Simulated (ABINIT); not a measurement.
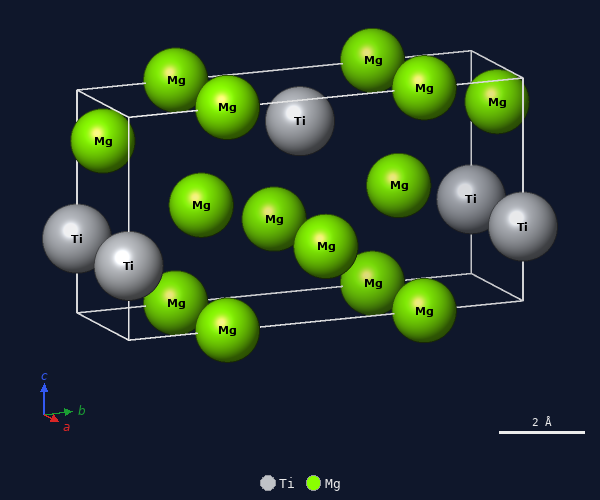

*The structure (spheres-only view of the cell 2 times as large as that of the calculation, set on its symmetry axes, seen slightly off an axis). An atom can appear more than once, as a periodic image.*

# Positron calculation of Mg₃Ti (part 1 of 2)

- system: Mg₃Ti (Imm2, 4 atoms in the cell)
- method: Kohn-Sham DFT of a periodic cell, LDA, JTH PAW LDA v2.0, no spin polarisation (ABINIT 10.8.3)

The structure derives from a Materials Project entry.

**Input**
```
# Datasets
ndtset 2

# Pseudopotentials
pp_dirpath "./"
pseudos "Ti.LDA_PW-JTH.xml, Mg.LDA_PW-JTH.xml"

# Structure
structure "poscar:POSCAR"
natom 4
chkprim 0
chksymtnons 0
tolsym 1.0e-6

# Plane-wave basis
ecut 517.016339 eV
pawecutdg 38.0

# Exchange and correlation
ixc 7

# SCF cycle
nstep 80
npulayit 2

# Output
iomode 3
prteig 0
prtebands 0
prtwf 0

# Dataset 1: electrons
kptopt1 1
ngkpt1 7 7 7
nshiftk1 1
shiftk1 0.0 0.0 0.0
nband1 26
occopt1 3
tsmear1 0.136 eV
tolvrs1 1.0e-10
prtden1 1

# Dataset 2: positron in the electrons' density
positron2 1
ixcpositron2 11
getden2 1
kptopt2 0
nkpt2 1
kpt2 0.0 0.0 0.0
nband2 1
occopt2 2
occ2 1.0
posocc2 1.0
toldfe2 1.0e-7
nline2 10
nnsclo2 2
optforces2 0
optstress2 0
prtden2 0
```

**File POSCAR**
```
Mg3Ti
1.0
   -1.5348230000      5.0910840000      2.7112200000
    1.5348230000     -5.0910840000      2.7112200000
    1.5348230000      5.0910840000     -2.7112200000
Ti Mg
1 3
Direct
    0.3333270000      0.3333270000      0.0000000000  Ti
    0.2507510000      0.0003805000      0.2503705000  Mg
    0.7500100000      0.0003805000      0.7496295000  Mg
    0.8325790000      0.3325790000      0.5000000000  Mg
```

Run as:
```bash
abinit run.abi > log 2>&1
```

**The program's output**
```
.Version 10.8.3 of ABINIT
 DATASET    1 : space group Im m 2 (# 44); Bravais oI (body-center ortho.)
================================================================================
 Values of the parameters that define the memory need for DATASET  1.
     intxc =       0    ionmov =       0      iscf =      17    lmnmax =      18
     lnmax =       6     mgfft =      48  mpssoang =       3    mqgrid =    3001
     natom =       4  nloc_mem =       2    nspden =       1   nspinor =       1
    nsppol =       1      nsym =       4    n1xccc =       1    ntypat =       2
    occopt =       3   xclevel =       1
       mpw =        2283          nfft =      110592          nkpt =          64
 PAW method is used; the additional fine FFT grid is defined by:
   mgfftf=        64    nfftf =    262144
================================================================================
================================================================================

 DATASET    2 : space group Im m 2 (# 44); Bravais oI (body-center ortho.)
================================================================================
 Values of the parameters that define the memory need for DATASET  2.
     intxc =       0    ionmov =       0      iscf =      17    lmnmax =      18
     lnmax =       6     mgfft =      48  mpssoang =       3    mqgrid =    3001
     natom =       4  nloc_mem =       2    nspden =       1   nspinor =       1
    nsppol =       1      nsym =       4    n1xccc =       1    ntypat =       2
    occopt =       2   xclevel =       1
       mpw =        1117          nfft =      110592          nkpt =           1
 PAW method is used; the additional fine FFT grid is defined by:
   mgfftf=        64    nfftf =    262144
================================================================================
================================================================================

--------------------------------------------------------------------------------
------------- Echo of variables that govern the present computation ------------
--------------------------------------------------------------------------------
 -outvars: echo values of preprocessed input variables --------
            acell      1.0000000000E+00  1.0000000000E+00  1.0000000000E+00 Bohr
              amu      4.78800000E+01  2.43050000E+01
          chkprim           0
      chksymtnons           0
             ecut      1.90000000E+01 Hartree
           getden1          0
           getden2          1
                       outvar_i_n : Printing only first  50 k-points.
              ixc           7
      ixcpositron1          1
      ixcpositron2         11
           jdtset        1    2
                       outvar_i_n : Printing only first  50 k-points.
           kptopt1          1
           kptopt2          0
         kptrlatt        7    0    0      0    7    0      0    0    7
          kptrlen1     4.06055317E+01
          kptrlen2     3.00000000E+01
            natom           4
            nband1         26
            nband2          1
           ndtset           2
            ngfft          48      48      48
          ngfftdg          64      64      64
             nkpt1         64
             nkpt2          1
            nline1          4
            nline2         10
           nnsclo1          0
           nnsclo2          2
         npulayit           2
            nstep          80
             nsym           4
           ntypat           2
                       prtocc : prtvol=0, do not print more k-points.
           occopt1          3
           occopt2          2
        optforces1          2
        optforces2          0
        optstress1          1
        optstress2          0
        pawecutdg      3.80000000E+01 Hartree
         positron1          0
         positron2          1
           prtden1          1
           prtden2          0
        prtebands           0
           prteig           0
            prtwf           0
            rprim     -2.9003951217E+00  9.6207544440E+00  5.1234632671E+00
                       2.9003951217E+00 -9.6207544440E+00  5.1234632671E+00
                       2.9003951217E+00  9.6207544440E+00 -5.1234632671E+00
           shiftk1     0.00000000E+00  0.00000000E+00  0.00000000E+00
           shiftk2     5.00000000E-01  5.00000000E-01  5.00000000E-01
          spgroup          44
           toldfe1     0.00000000E+00 Hartree
           toldfe2     1.00000000E-07 Hartree
           tolsym      1.00000000E-06
           tolvrs1     1.00000000E-10
           tolvrs2     0.00000000E+00
           tsmear1     4.99790782E-03 Hartree
           tsmear2     1.00000000E-02 Hartree
            typat      1  2  2  2
           useylm           1
                       outvars : Printing only first  50 k-points.
           xangst      2.8480286656E-17  1.8721453268E-17  1.8074456579E+00
                      -4.9177218744E-18  2.5493144932E+00  2.0632384200E-03
                      -8.0282069792E-17  7.6328535068E+00  2.0632384200E-03
                       2.3500188930E-16  5.0910840000E+00  1.8033896728E+00
            xcart      5.3819941766E-17  3.5378419356E-17  3.4155772809E+00
                      -9.2931475059E-18  4.8175062010E+00  3.8989555463E-03
                      -1.5171112473E-16  1.4424002687E+01  3.8989555463E-03
                       4.4408920985E-16  9.6207544440E+00  3.4079125798E+00
             xred      3.3332700000E-01  3.3332700000E-01  8.8428268350E-18
                       2.5075100000E-01  3.8050000000E-04  2.5037050000E-01
                       7.5001000000E-01  3.8050000000E-04  7.4962950000E-01
                       8.3257900000E-01  3.3257900000E-01  5.0000000000E-01
            znucl       22.00000   12.00000

================================================================================

 chkinp: Checking input parameters for consistency, jdtset=   1.

 chkinp: Checking input parameters for consistency, jdtset=   2.

================================================================================
== DATASET  1 ==================================================================

--- !DatasetInfo
iteration_state: {dtset: 1, }
dimensions: {natom: 4, nkpt: 64, mband: 26, nsppol: 1, nspinor: 1, nspden: 1, mpw: 2283, }
cutoff_energies: {ecut:  19.0, pawecutdg:  38.0, }
electrons: {nelect:   4.20000000E+01, charge:   0.00000000E+00, occopt:   3.00000000E+00, tsmear:   4.99790782E-03, }
meta: {optdriver: 0, ionmov: 0, optcell: 0, iscf: 17, paral_kgb: 0, }
...

 Exchange-correlation functional for the present dataset will be:
  LDA: Perdew-Wang 92 LSD fit to Ceperley-Alder data - ixc=7
  J.P.Perdew and Y.Wang, PRB 45, 13244 (1992)

 Real(R)+Recip(G) space primitive vectors, cartesian coordinates (Bohr,Bohr^-1):
 R(1)= -2.9003951  9.6207544  5.1234633  G(1)=  0.0000000  0.0519710  0.0975902
 R(2)=  2.9003951 -9.6207544  5.1234633  G(2)=  0.1723903  0.0000000  0.0975902
 R(3)=  2.9003951  9.6207544 -5.1234633  G(3)=  0.1723903  0.0519710  0.0000000
 Unit cell volume ucvol=  5.7186026E+02 bohr^3
 Angles (23,13,12)=  1.50198585E+02  6.29294239E+01  1.25968084E+02 degrees

 Coarse grid specifications (used for wave-functions):

 getcut: wavevector=  0.0000  0.0000  0.0000  ngfft=  48  48  48
         ecut(hartree)=     19.000   => boxcut(ratio)=   2.16904

 Fine grid specifications (used for densities):

 getcut: wavevector=  0.0000  0.0000  0.0000  ngfft=  64  64  64
         ecut(hartree)=     38.000   => boxcut(ratio)=   2.04509

--- Pseudopotential description ------------------------------------------------
- pspini: atom type   1  psp file is ./Ti.LDA_PW-JTH.xml
 Pseudopotential format is: paw10
 basis_size (lnmax)=  6 (lmn_size= 18), orbitals=   0   0   1   1   2   2
 Spheres core radius: rc_sph= 2.30802695
 Shapefunction is BESSEL type: shapef(r,l)=aa(1,l)*jl(q(1,l)*r)+aa(2,l)*jl(q(2,l)*r)
 Radius for shape functions =  2.01037111
 Compensation charge density is not taken into account in XC energy/potential

- pspini: atom type   2  psp file is ./Mg.LDA_PW-JTH.xml
 Pseudopotential format is: paw10
 basis_size (lnmax)=  4 (lmn_size=  8), orbitals=   0   0   1   1
 Spheres core radius: rc_sph= 1.90157919
 Shapefunction is SIN type: shapef(r)=[sin(pi*r/rshp)/(pi*r/rshp)]**2
 Radius for shape functions =  1.70710089
 Compensation charge density is not taken into account in XC energy/potential

   2.41362264E+03                                ecore*ucvol(ha*bohr**3)
--------------------------------------------------------------------------------

================================================================================

--- !BeginCycle
iteration_state: {dtset: 1, }
solver: {iscf: 17, nstep: 80, nline: 4, wfoptalg: 10, }
tolerances: {tolvrs: 1.00E-10, }
...

     iter   Etot(hartree)      deltaE(h)  residm     nres2
 ETOT  1  -247.37574568911    -2.474E+02 2.524E+00 1.256E+01
 ETOT  2  -249.17682478102    -1.801E+00 1.537E-01 5.785E+00
 ETOT  3  -249.17304614490     3.779E-03 9.291E-02 5.049E+00
 ETOT  4  -249.16727168679     5.774E-03 2.087E-02 2.630E-01
 ETOT  5  -249.16707292164     1.988E-04 5.857E-03 3.840E-02
 ETOT  6  -249.16703862887     3.429E-05 2.363E-03 1.088E-02
 ETOT  7  -249.16702809798     1.053E-05 1.825E-03 1.837E-04
 ETOT  8  -249.16702831264    -2.147E-07 5.336E-04 1.259E-04
 ETOT  9  -249.16702819213     1.205E-07 2.283E-04 4.972E-05
 ETOT 10  -249.16702814294     4.919E-08 4.257E-04 3.130E-07
 ETOT 11  -249.16702814360    -6.615E-10 1.180E-04 1.015E-07
 ETOT 12  -249.16702814349     1.145E-10 6.862E-05 1.817E-08
 ETOT 13  -249.16702814347     1.731E-11 5.125E-05 6.979E-10
 ETOT 14  -249.16702814347    -2.245E-12 4.365E-05 1.283E-10
 ETOT 15  -249.16702814347     1.734E-12 3.527E-05 6.110E-11

 At SCF step   15       nres2   =  6.11E-11 < tolvrs=  1.00E-10 =>converged.

 Cartesian components of stress tensor (hartree/bohr^3)
  sigma(1 1)=  2.06284956E-04  sigma(3 2)=  0.00000000E+00
  sigma(2 2)=  1.04334352E-04  sigma(3 1)=  0.00000000E+00
  sigma(3 3)=  8.69708451E-05  sigma(2 1)=  0.00000000E+00

--- !ResultsGS
iteration_state: {dtset: 1, }
comment   : Summary of ground state results
lattice_vectors:
- [ -2.9003951,   9.6207544,   5.1234633, ]
- [  2.9003951,  -9.6207544,   5.1234633, ]
- [  2.9003951,   9.6207544,  -5.1234633, ]
lattice_lengths: [  11.27923,   11.27923,   11.27923, ]
lattice_angles: [150.199,  62.929, 125.968, ] # degrees, (23, 13, 12)
lattice_volume:   5.7186026E+02
convergence: {deltae:  1.734E-12, res2:  6.110E-11, residm:  3.527E-05, diffor: null, }
etotal    :  -2.49167028E+02
entropy   :   0.00000000E+00
fermie    :   1.76660457E-01
cartesian_stress_tensor: # hartree/bohr^3
- [  2.06284956E-04,   0.00000000E+00,   0.00000000E+00, ]
- [  0.00000000E+00,   1.04334352E-04,   0.00000000E+00, ]
- [  0.00000000E+00,   0.00000000E+00,   8.69708451E-05, ]
pressure_GPa:  -3.8992E+00
xred      :
- [  3.3333E-01,   3.3333E-01,   8.8428E-18, Ti]
- [  2.5075E-01,   3.8050E-04,   2.5037E-01, Mg]
- [  7.5001E-01,   3.8050E-04,   7.4963E-01, Mg]
- [  8.3258E-01,   3.3258E-01,   5.0000E-01, Mg]
cartesian_forces: # hartree/bohr
- [  5.58360474E-20,  -1.66469360E-20,  -2.91756272E-04, ]
- [  8.03680632E-20,   2.26235860E-03,   7.40050744E-04, ]
- [ -1.63785284E-19,  -2.26235860E-03,   7.40050744E-04, ]
- [  2.75811731E-20,   4.55094158E-20,  -1.18834522E-03, ]
force_length_stats: {min:   2.91756272E-04, max:   2.38032383E-03, mean:   1.56018729E-03, }
...

 Integrated electronic density in atomic spheres:
 ------------------------------------------------
 Atom  Sphere_radius  Integrated_density
    1        2.30803         10.03550856
    2        1.90158          8.24579499
    3        1.90158          8.24579499
    4        1.90158          8.25011846

================================================================================

 ----iterations are completed or convergence reached----

 Mean square residual over all n,k,spin=   37.882E-09; max=  35.266E-06
 reduced coordinates (array xred) for    4 atoms
       0.333327000000      0.333327000000      0.000000000000
       0.250751000000      0.000380500000      0.250370500000
       0.750010000000      0.000380500000      0.749629500000
       0.832579000000      0.332579000000      0.500000000000
 rms dE/dt=  1.5935E-02; max dE/dt=  2.5391E-02; dE/dt below (all hartree)
    1       0.001661241016      0.001661241016     -0.001661241016
    2      -0.025390780926      0.018140412264     -0.018140412264
    3       0.018140412264     -0.025390780926      0.025390780926
    4       0.006254881533      0.006254881533     -0.006254881533
```

Cost: the ABINIT run behind this (4 atoms in its input) took 4.6 min of wall time on one thread of Arm Neoverse V2. The host was shared with other jobs, which can slow a run.
